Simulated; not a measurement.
## Energy of Al2O3 along an even scaling of the cell

System: Al2O3 (5 atoms in the cell).
Method: DFT PBEsol, scalar-relativistic, plane waves, PAW, no spin polarisation.

The 7 runs differ only in the geometry, by an even scaling of the cell at fixed fractional positions. The structure derives from a Materials Project entry.

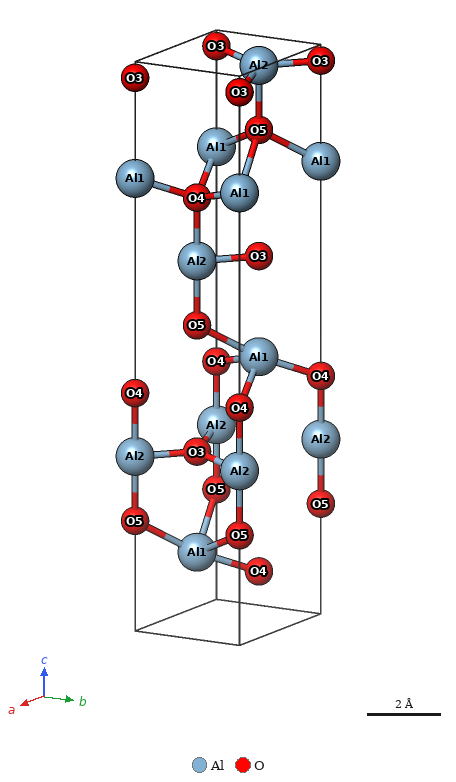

Figure 1. The structure of run 4 (ball-and-stick view of the cell 3 times as large as that of the calculation, set on its symmetry axes, seen at an oblique angle; atoms are numbered from 1 in the order of the input).

**Input of run 4**
```yaml
crystal:
  lattice:
    - [1.5078859761, 0.8705783742, 5.7745439075]
    - [-1.5078859761, 0.8705783742, 5.7745439075]
    - [0.0, -1.7411567484, 5.7745439075]
  atoms:
    - { symbol: Al, position: [0.7950007353, 0.7950007353, 0.7950007353] }
    - { symbol: Al, position: [0.3067248796, 0.3067248796, 0.3067248796] }
    - { symbol: O, position: [0.9717880947, 0.9717880947, 0.9717880947] }
    - { symbol: O, position: [0.4178820208, 0.4178820208, 0.4178820208] }
    - { symbol: O, position: [0.1935388047, 0.1935388047, 0.1935388047] }
basis:
  ecutwfc: 520.0
kpoints:
  mp_grid: { grid: [9, 9, 9] }
hamiltonian:
  xc: pbesol
scf:
  occupations: { method: gaussian, width: 0.05 }
output:
  forces: true
  stress: true
  eigenvalues: true
```

Command:
```bash
dft run input.yaml --threads 1 --pin off --max-ram 2048MiB --backend cpu --events-out ev --progress --plain --runs-dir out
```

Lattice vectors (Å) and fractional positions of run 4:
```
   1.507886    0.870578    5.774544
  -1.507886    0.870578    5.774544
   0.000000   -1.741157    5.774544
Al  0.795001  0.795001  0.795001
Al  0.306725  0.306725  0.306725
O   0.971788  0.971788  0.971788
O   0.417882  0.417882  0.417882
O   0.193539  0.193539  0.193539
```

Run 5 differs from it as follows:
```diff
-    - [1.5078859761, 0.8705783742, 5.7745439075]
-    - [-1.5078859761, 0.8705783742, 5.7745439075]
-    - [0.0, -1.7411567484, 5.7745439075]
+    - [1.5211668657, 0.8782460994, 5.8254039072]
+    - [-1.5211668657, 0.8782460994, 5.8254039072]
+    - [0.0, -1.7564921988, 5.8254039072]
```

**Results, with one run withheld**

| run | volume per atom (Å³) | free energy per atom, from the lowest run given (meV) | pressure (GPa) | gap on the mesh (eV) |
| --- | --- | --- | --- | --- |
| 1 | 8.369 | 53.72 | 23.71 | 4.36 |
| 2 | 8.611 | 24.41 | 15.29 | 4.12 |
| 3 | 8.854 | 6.95 | 7.89 | 3.89 |
| 4 | 9.097 | 0.00 | 1.43 | 3.67 |
| 5 | 9.339 | ? | ? | ? |
| 6 | 9.582 | 12.46 | −9.19 | 3.25 |
| 7 | 9.824 | 29.68 | −13.52 | 3.03 |

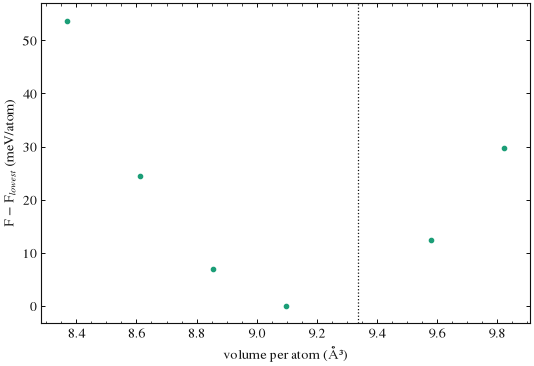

Figure 2. Free energy per atom of the runs given; the dotted line marks run 5.

Estimate the energy of run 5 from the others.

A cubic polynomial in V^(−2/3) (the Birch–Murnaghan form), fitted to the 6 runs given, misses them by under 0.01 meV per atom. With x = V^(−2/3) − 0.23057 Å⁻², it reads F = 0.90407 + 1123.1 x + 2.718e+05 x² − 447.8 x³ (meV per atom). At run 5 it gives 2.21 meV per atom, and the run itself gives 2.21. The slope of the fit gives a pressure −dF/dV of −4.22 GPa there, and the run prints −4.22 GPa. The fit has its minimum at 9.155 Å³ per atom, where V d²F/dV² gives 221 GPa. Cell shape and fractional positions are held, so this is the stiffness under even scaling; the relaxed bulk modulus wasn't computed. The gap on the mesh goes, without turning, from 4.36 eV in run 1 to 3.03 eV in run 7; run 5 has 3.46 eV. These are gaps of this functional on this mesh, which can miss the band edges; they aren't the measured gap.

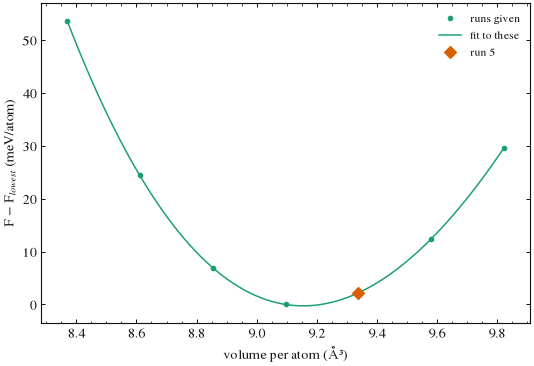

Figure 3. The fit and the withheld run.

**Output, shortened to warnings, some set-up lines, iterations and results (run 5)**
```
Basis set: ecut = 520 eV, 1245 PW (Γ), FFT grids on a1−a3, a2−a3, a3, exchange–correlation on 48×48×96 points (8 copies of the dense FFT grid, shifted against one another)
Symmetry: 6 space group operations
k-points: 85 of 729 (time reversal used)
Initial density: superposition of atomic densities (neutral atoms: chi_scale 0, normalization atom), corrected by the library's trained network
[...]
SCF iter   1: F=—  HF=-2738.448838 eV  |F-HF|=—  |Δ(HF+E_count)|=         —  Δρ=1.41e-2  dr2=7.41e-2  ethr=1.77e-3  ⟨swp⟩=6.0  Hψ=8485  notcnv=0
SCF iter   2: F=—  HF=-2738.427979 eV  |F-HF|=—  |Δ(HF+E_count)|=   2.09e-2  Δρ=2.00e-3  dr2=1.62e-3  ethr=3.09e-4  ⟨swp⟩=2.9  Hψ=3318  notcnv=0  defer=84
SCF iter   3: F=—  HF=-2738.427757 eV  |F-HF|=—  |Δ(HF+E_count)|=   2.22e-4  Δρ=7.38e-4  dr2=1.15e-4  ethr=6.74e-6  ⟨swp⟩=2.8  Hψ=2399  notcnv=0
SCF iter   4: F=—  HF=-2738.427769 eV  |F-HF|=—  |Δ(HF+E_count)|=   1.19e-5  Δρ=6.61e-5  dr2=2.08e-6  ethr=4.80e-7  ⟨swp⟩=2.0  Hψ=2106  notcnv=0
SCF iter   5: F=—  HF=-2738.427757 eV  |F-HF|=—  |Δ(HF+E_count)|=   1.18e-5  Δρ=1.71e-5  dr2=7.84e-8  ethr=8.66e-9  ⟨swp⟩=2.0  Hψ=2126  notcnv=0
SCF iter   6: F=-2738.427757 eV  HF=-2738.427757 eV  |F-HF|=6.78e-11  |Δ(HF+E_count)|=   5.23e-9  Δρ=4.34e-6  dr2=4.66e-9  ethr=3.27e-10  ⟨swp⟩=2.2  Hψ=4927  notcnv=0
SCF 1 converged in 6 iterations: F = -2738.427757 eV  dr2 = 4.66e-9
SCF converged after 6 iterations
Free energy (F): -2738.427757 eV
Harris-Foulkes:  -2738.427757 eV  (|F-HF|=6.78e-11)
Internal energy: -2738.427757 eV  (E = F + TS)
E sigma→0 (E₀):  -2738.427757 eV
Fermi energy:    9.069613 eV
--- Per-component energies (eV) ---
  E_band       = 8.686630
  E_kinetic    = 583.625801
  E_local      = -1047.014952  (includes V_loc(G=0)·N_el)
  E_nonlocal   = 163.797513
  E_hartree    = 384.091811
  E_xc         = -301.043379
  E_vxc        = -343.816223  (∫ρ·V_xc dr)
  E_paw        = -1368.026409  (= ΣΔE_a)
  E_vpaw       = -116.091174  (= ΣTr[D̂ρ^β])
  E_aug_tail   = 0.002248  (compensation charges beyond the density's cutoff)
  E_ewald      = -1154.004532
  E_core_change = 0.144142  (= ΣΔE_core)
  E_smearing   = -0.000000  (= −TS)
  E_closure    = 0.000000  (closes the sum)
  Σ components = -2738.427757   (vs F -2738.427757, Δ=0.00e0)
--- Forces (eV/Å), atoms counted from 1 ---
  atom   1  Al     0.00000000     0.00000000     4.24069335
  atom   2  Al     0.00000000    -0.00000000    -2.13433589
  atom   3  O      0.00000000     0.00000000     0.85429095
  atom   4  O      0.00000000    -0.00000000    -1.55280948
  atom   5  O      0.00000000    -0.00000000    -1.40783978
  max |Σ_I F_I| component: 8.47e-7 eV/Å
--- Stress (GPa, compression-positive) ---
       -3.421953       0.000000       0.000000
        0.000000      -3.421953      -0.000000
        0.000000      -0.000000      -5.823520
  P = ⅓ Tr σ = -4.2225 GPa (-42.225 kbar)
```

Run times: 7 timed runs behind this (PBEsol single point; inputs of 5 atoms) needed 3.2 to 5.6 s of wall time each (median 4.4 s), on one thread of Intel Xeon 6975P-C (Granite Rapids). The hosts were shared, and the program was a development build.
